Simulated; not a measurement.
# How the atoms of MnO₂ vibrate

MnO₂ in the trigonal space group R3̄m, with a = 2.853 Å and c = 13.049 Å. The arrows show how the atoms move in two of the vibrations at the zone centre; half a period later all arrows turn round. Modes computed with LDA+U by linear response (a plane-wave cutoff of 420 eV and 12 × 12 × 12 k-points), at the computed lattice constants.

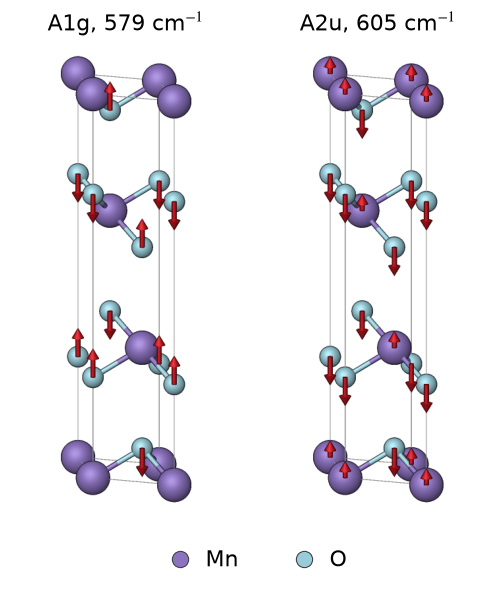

- The A1g mode at 579 cm⁻¹: only O atoms move. It absorbs no infrared light.
- The A2u mode at 605 cm⁻¹: O has 63 % of the kinetic energy. It absorbs infrared light.

The run says nothing on whether this crystal structure is the stable one. The run is spin-polarised and ferromagnetic; other magnetic orders weren't compared here.

Cost of the run (DFPT phonons, LDA+U, spin-polarised, MnO2, 3 atoms, k-mesh 12×12×12, cutoff 420 eV): 2 min of wall time on 2 threads of AMD EPYC 9R45 (Zen 5), shared host.
